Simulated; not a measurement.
# Nb on the Th site in ThGeO₄: how the atoms around it move

Nb on the Th site in ThGeO₄, a crystal with space group I4₁/amd: charge state −1, in a supercell of 48 atoms. The atoms were relaxed with PBEsol.

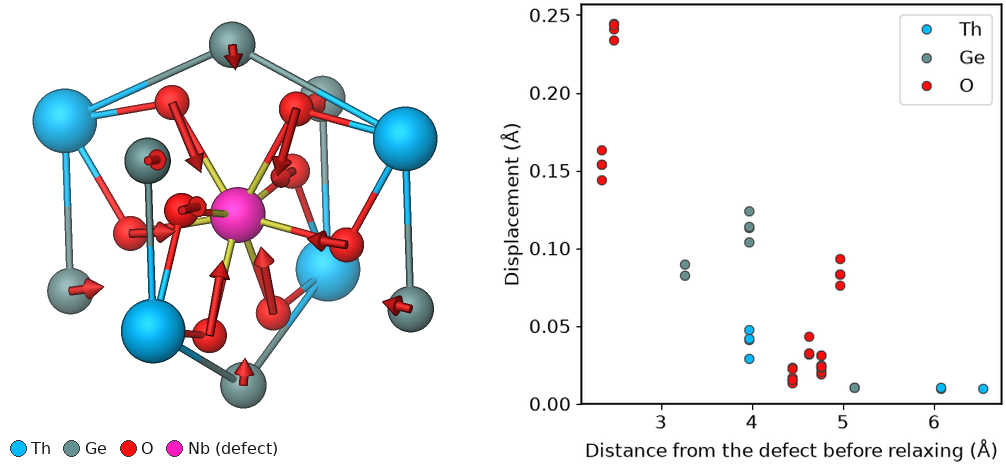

Left: the surroundings of the defect before relaxing, with arrows 6 times as long as the displacements. Right: how far each other atom moves.

The nearest neighbours of the Nb atom are eight O. Their distance from it shrinks from 2.41 to 2.22 Å on average. The largest displacement of another atom is 0.24 Å; beyond 4.9 Å, half the shortest distance between a defect and its periodic image, no atom moves by more than 0.10 Å.

Cost of the run (relaxation of atoms, PBEsol, Th7NbGe8O32, 48 atoms, charge -1, k-mesh 1×1×1, cutoff 420 eV): 30 s of wall time on 4 threads of Arm Neoverse V2, shared host.
